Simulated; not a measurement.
**Run report: MoSi$_{2}$, geometry relaxation (part 1 of 2)**

System: MoSi$_{2}$ (3 atoms in the cell).
Method: DFT PBE+D3(BJ), scalar-relativistic, plane waves, PAW, no spin polarisation.

The structure derives from an entry of the Crystallography Open Database. Figures and captions count atoms from 1; the log counts them from 0 in places.

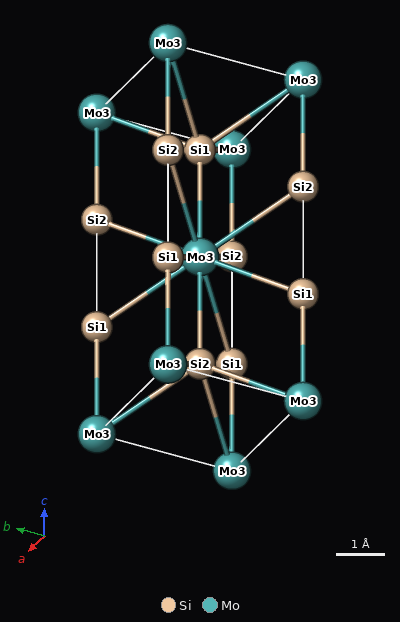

**Figure 1.** The input geometry (ball-and-stick view of the cell 2 times as large as that of the calculation, set on its symmetry axes, seen at an oblique angle; atoms are numbered from 1 in the order of the input). An atom can appear more than once, as a periodic image.

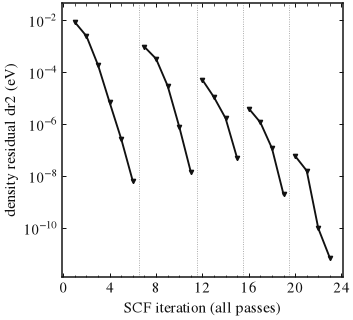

**Figure 2.** Convergence of the self-consistent field: density residual dr2 against the SCF iteration. The dotted lines part the SCF passes of the relaxation: geometry steps, rejected trials and re-solves on a re-selected basis. The 5 passes take 4 to 6 iterations each, 23 in all.

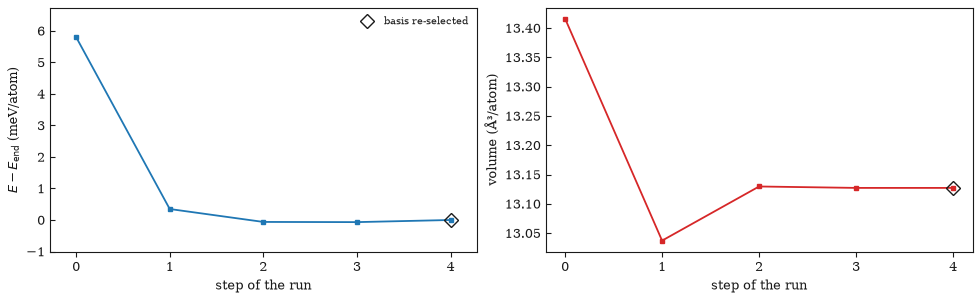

**Figure 3.** Progress of the relaxation, step by step (the first geometry is step 0 here and step 1 in the log).

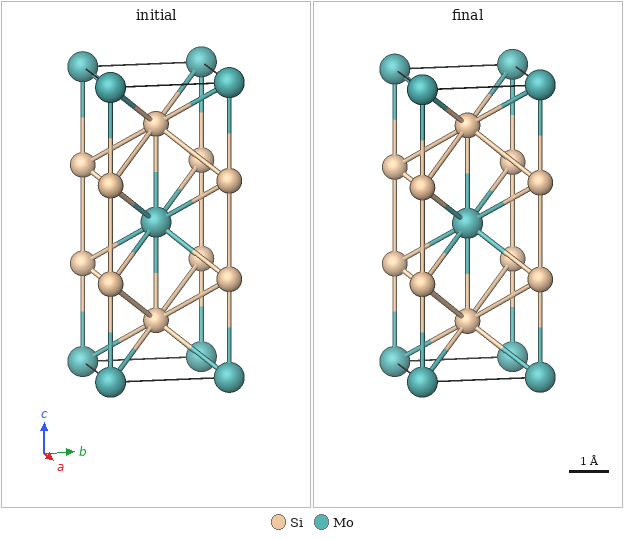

**Figure 4.** Before (left) and after (right) the relaxation, at one scale (ball-and-stick view of the cell 2 times as large as that of the calculation, set on its symmetry axes, seen slightly off an axis). The largest moves relative to the cell, 0.012 Å, are those of Si1 and Si2. Mo stays in place. Cell: a = b 3.200 → 3.178 Å (−0.7 %), c 7.861 → 7.796 Å (−0.8 %). Volume −2.2 %. Distances before and after: Si1–Si2 2.626 → 2.579 Å, Si1–Mo3 2.616 → 2.591 Å. The space group stays I4/mmm (No. 139). The energy falls by 5.9 meV per atom in 3 geometry steps. Largest force component: 0.29 eV/Å at the start, 0.0037 eV/Å at the end. Pressure: −4.89 GPa at the start and −0.01 GPa at the end. A last SCF at the same geometry on a re-selected plane-wave basis shifts the energy by +0.1 meV per atom. (Atoms are counted from 1 in the order of the input.)

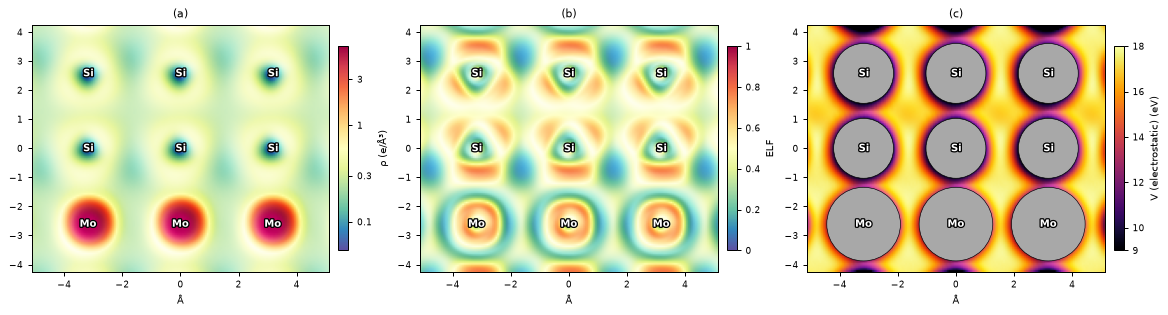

**Figure 5.** (a) valence pseudo-density; (b) electron localisation function; (c) electrostatic potential energy of an electron on the (010) plane of the conventional cell. Grey discs, where drawn, cover atomic cores. Si–Mo (2.61 Å): the density is about 0.4 e/Å³ at the midpoint; the ELF is about 0.40 at the midpoint. Away from the nuclei the density in this plane falls to 0.15 e/Å³ at its lowest. The strong features right at Mo lie inside the PAW spheres (semicore, d or f shells) and say nothing about bonding. Outside the cores the potential energy rises away from the atoms and is highest about 1.6 Å from the nearest atoms; outside the discs it spans about 8 eV, and its zero is arbitrary. Core electrons are frozen (PAW), so the fields are smoothed inside the atomic spheres.

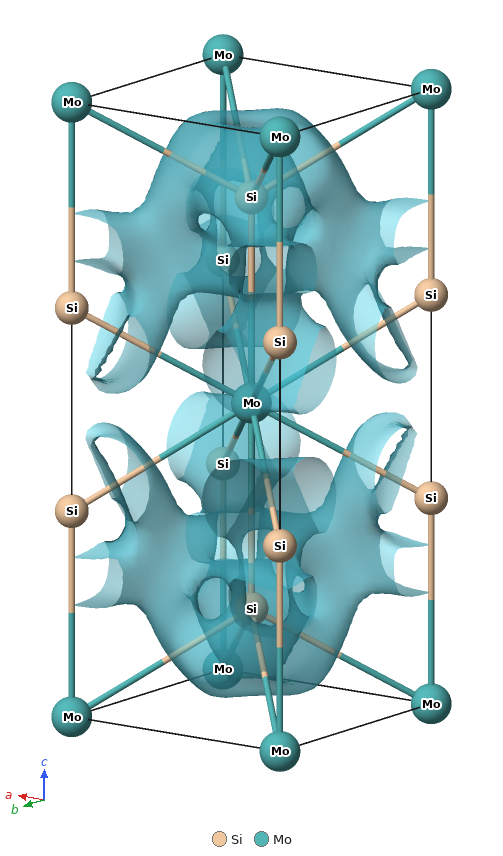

**Figure 6.** Isosurface of the ELF at 0.55 (cyan), seen at an oblique angle. Core shells and regions of very low density are left out. Sticks mark near contacts. The outline is the cell set on symmetry axes. Along the contacts the grid gives the following. Si–Mo (2.59 Å): the ELF is about 0.40 at the midpoint.

The input that produced these results follows, with the program's output.

Input file
```yaml
crystal:
  lattice:
    - [-1.6, 1.6, 3.9305]
    - [1.6, -1.6, 3.9305]
    - [1.6, 1.6, -3.9305]
  atoms:
    - { symbol: Si, position: [0.333, 0.333, 0.0] }
    - { symbol: Si, position: [0.667, 0.667, 0.0] }
    - { symbol: Mo, position: [0.0, 0.0, 0.0] }
basis:
  ecutwfc: 420
kpoints:
  mp_grid: { grid: [18, 18, 18] }
hamiltonian:
  xc: pbe
  dispersion: d3bj
scf:
  occupations: { method: gaussian, width: 0.1 }
output:
  forces: true
  stress: true
  eigenvalues: true
  write_density: true
  write_potential: true
  elf: true
  volumetric_format: npy
relax:
  adjacent_minimum: "off"
  f_tol: 0.005
  max_steps: 80
  cell: { stress_tol: 0.05 }
```

Launch command:
```bash
dft run input.yaml --threads 4 --pin off --max-ram 10240MiB --backend cpu --events-out ev --progress --plain --runs-dir out
```

What the program printed
```
Engine: dft, x86_64-unknown-linux-gnu
Pseudopotentials: kind: paw
Pseudopotential: Si, paw, valence charge 4, recommended cutoff 420 eV (normal), Si.paw
Pseudopotential: Mo, paw, valence charge 14, recommended cutoff 420 eV (normal), Mo.paw
Functional definition: PBE
  parameter kappa = 0.804
  parameter beta = 0.06672455060314922
  exchange = pbe_x(kappa = kappa, mu = beta*pi^2/3)
  correlation = pbe_c(beta = beta)
Crystal: 3 atoms, lattice volume = 40.248 Å³
Basis set: ecut = 420 eV, 769 PW (Γ), exchange–correlation on 64×64×64 points (8 copies of the dense FFT grid, shifted against one another)
Bands: 15, of which v1, the nominal top of the filled ones, is band 11 counted from 1 (10 counted from 0)
Symmetry: 16 space group operations
Space group: I4/mmm (ITA 139), of the structure as read, at distance tolerance 3.4e-5 Å
k-points: 480 of 5832
Non-local potential: Si, projectors of the file, l = 0: 2, l = 1: 2, l = 2: 2
Non-local potential: Mo, projectors of the file, l = 0: 3, l = 1: 2, l = 2: 2, l = 3: 1
PAW form: soft (Blöchl's): semilocal exchange-correlation on the pseudo side does not see the compensation charge
PAW one-centre angular grid: Si, 110 points (default); XC on 64 Gauss nodes
PAW one-centre angular grid: Mo, 590 points (default); XC on 64 Gauss nodes
Initial density: superposition of atomic densities (neutral atoms: chi_scale 0, normalization atom), corrected by the library's trained network
Initial wavefunctions: pseudopotential atomic-orbital guess
Functional: x = pbe(κ = 0.804, μ = 0.2195149727645171), c = pbe(β = 0.06672455060314922)
SCF iter   1: F=—  HF=-6230.848243 eV  |F-HF|=—  |Δ(HF+E_count)|=         —  Δρ=4.76e-3  dr2=8.57e-3  ethr=1.77e-3  ⟨swp⟩=5.1  Hψ=40750  notcnv=0
preconditioner: auto → Kerker (q_TF=auto, 2.467 Å⁻¹)  [metal: Δε(μ)=0.066 eV  Ē_g=7.721 eV  σ=0.100 eV  W_gap=0.35  n_scr=10 (ndim 8)  ℏωp=21.9 eV  f_vac=0.000  D(μ)=0.21/eV (n_scr^D=0)]
SCF iter   2: F=—  HF=-6230.847078 eV  |F-HF|=—  |Δ(HF+E_count)|=   1.17e-3  Δρ=2.55e-3  dr2=2.49e-3  ethr=3.90e-5  ⟨swp⟩=1.1  Hψ=11110  notcnv=0
SCF iter   3: F=—  HF=-6230.846585 eV  |F-HF|=—  |Δ(HF+E_count)|=   4.93e-4  Δρ=4.95e-4  dr2=1.89e-4  ethr=1.13e-5  ⟨swp⟩=2.6  Hψ=12127  notcnv=0
SCF iter   4: F=—  HF=-6230.846546 eV  |F-HF|=—  |Δ(HF+E_count)|=   3.93e-5  Δρ=1.49e-4  dr2=6.93e-6  ethr=8.60e-7  ⟨swp⟩=2.2  Hψ=9429  notcnv=0
SCF iter   5: F=—  HF=-6230.846548 eV  |F-HF|=—  |Δ(HF+E_count)|=   1.89e-6  Δρ=2.56e-5  dr2=2.73e-7  ethr=3.15e-8  ⟨swp⟩=2.1  Hψ=10225  notcnv=0
SCF iter   6: F=-6230.846548 eV  HF=-6230.846548 eV  |F-HF|=2.16e-9  |Δ(HF+E_count)|=   1.69e-8  Δρ=4.46e-6  dr2=6.44e-9  ethr=4.55e-10  ⟨swp⟩=8.4  Hψ=46412  notcnv=0
SCF 1 converged in 6 iterations: F = -6230.846548 eV  dr2 = 6.44e-9
  greatest PAW one-centre occupation: 0.998 electrons in one spin orbital (limit 2), on the Mo atom at site 2 (counted from 0), in its partial waves of l = 0
relax step   1: F+E_penalty+E_count = -6230.84654756 eV  Δ(F+E_penalty+E_count) = +0.000e0 eV  max|allowed force component| = 2.869e-1 eV/Å  Δτ_max = 0.0000 Å  P = -4.893 GPa  Ω = 40.248 Å³  (6 SCF iters, dr2 threshold 1.00e-7 eV, accepted)
Crystal: 3 atoms, lattice volume = 39.112 Å³
Initial density: handed on by an earlier stage of this run
Initial wavefunctions: those handed on with the density
iter 1 solved again at ethr=4.50e-6 eV; its pass at ethr=3.10e-3 eV (dr2=9.89e-4 eV) is discarded
SCF iter   1: F=—  HF=-6230.863210 eV  |F-HF|=—  |Δ(HF+E_count)|=         —  Δρ=1.70e-3  dr2=9.62e-4  ethr=4.50e-6  ⟨swp⟩=1.4  Hψ=44697  notcnv=0
preconditioner: auto → Kerker (q_TF=auto, 2.479 Å⁻¹)  [metal: Δε(μ)=0.075 eV  Ē_g=7.919 eV  σ=0.100 eV  W_gap=0.37  n_scr=10 (ndim 8)  ℏωp=22.2 eV  f_vac=0.000  D(μ)=0.23/eV (n_scr^D=0)]
SCF iter   2: F=—  HF=-6230.862983 eV  |F-HF|=—  |Δ(HF+E_count)|=   2.27e-4  Δρ=1.01e-3  dr2=3.36e-4  ethr=4.37e-6  ⟨swp⟩=1.1  Hψ=7392  notcnv=0
SCF iter   3: F=—  HF=-6230.862906 eV  |F-HF|=—  |Δ(HF+E_count)|=   7.72e-5  Δρ=2.51e-4  dr2=3.06e-5  ethr=1.53e-6  ⟨swp⟩=2.7  Hψ=10587  notcnv=0
SCF iter   4: F=—  HF=-6230.862904 eV  |F-HF|=—  |Δ(HF+E_count)|=   1.88e-6  Δρ=4.36e-5  dr2=8.23e-7  ethr=1.39e-7  ⟨swp⟩=2.1  Hψ=10241  notcnv=0
SCF iter   5: F=-6230.862904 eV  HF=-6230.862904 eV  |F-HF|=1.52e-9  |Δ(HF+E_count)|=   2.07e-7  Δρ=7.52e-6  dr2=1.47e-8  ethr=1.36e-9  ⟨swp⟩=9.0  Hψ=50318  notcnv=0
SCF 2 converged in 5 iterations: F = -6230.862904 eV  dr2 = 1.47e-8
relax step   2: F+E_penalty+E_count = -6230.86290405 eV  Δ(F+E_penalty+E_count) = -1.636e-2 eV  max|allowed force component| = 1.494e-2 eV/Å  Δτ_max = 0.0126 Å  P = +1.555 GPa  Ω = 39.112 Å³  energy of the carried Pulay correction = +2.821e-4 eV  (5 SCF iters, dr2 threshold 3.00e-7 eV, accepted)
Crystal: 3 atoms, lattice volume = 39.389 Å³
iter 1 solved again at ethr=2.63e-7 eV; its pass at ethr=3.10e-3 eV (dr2=5.79e-5 eV) is discarded
```

Run time: a run of the PBE+D3(BJ) cell relaxation behind this (3 atoms in its input) took 16 s of wall time on 4 threads of Intel Xeon Platinum 8488C (Sapphire Rapids), with a peak memory of 0.66 GiB. The host was shared with other jobs. The program was a development build.
